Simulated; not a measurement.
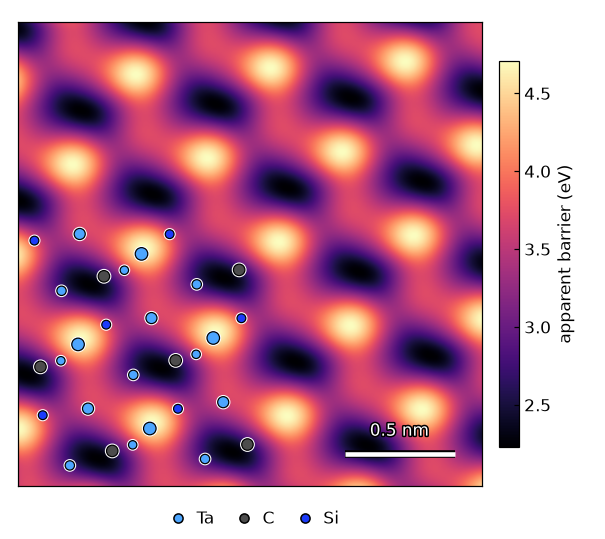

Map of the apparent barrier height, 0.952 eV Å² × (d ln I/dz)², 3.4 Å above Ta2Si(101) (I4/mcm bulk, the cell from a database of computed structures, not from a measurement, 4 atomic planes (those closer than 0.6 Å count as one), 6 Å, Ta2Si-terminated) with one C in place of Si per surface cell (the only one of its kind in that plane of the cell) at −0.25 V; lighter colours are higher.

Images follow the Tersoff–Hamann model: the current is the local density of the sample's states between the Fermi level and the bias, at the tip's centre. Bias windows are sharp sums over the levels of the k mesh.

The calculation used an electronic-structure code, DFT PBE, scalar-relativistic, plane waves, PAW. Cutoff 420 eV, 10 × 10 k-points, Gaussian smearing 0.1 eV, dipole correction. The slab is a cut without reconstruction beyond its cell, at the source's lattice constants, with its lower half held fixed and the rest relaxed. The defects repeat every 5.0 Å and interact, so states at the Fermi level and the work function belong to this dense array. No spin polarisation. Spin–orbit coupling is left out; with Ta it can shift levels and gaps. The run warns that the functional's potential is rough in the thin density of the vacuum, where the tip is; weak contrasts and barriers may feel it.

> Where is the apparent barrier highest and lowest, and over what range?

It is highest, 4.7 eV, over the top Ta atoms, and lowest, 2.2 eV, over points just beside the C dopant. The vacuum level lies 3.70 eV above zero bias.

Of two timed runs behind this (inputs of 12 atoms), the shorter needed 3.1 min of wall time and the longer 3.6 min, on 2 threads of Intel Xeon Platinum 8488C (Sapphire Rapids). Of these: PBE relaxation, 3.6 min. Launch command: `dft run input.yaml --threads 2 --pin off --max-ram 4423MiB --backend cpu --events-out ev --progress --plain --runs-dir out`. The hosts were shared with other jobs. The program was a development build.
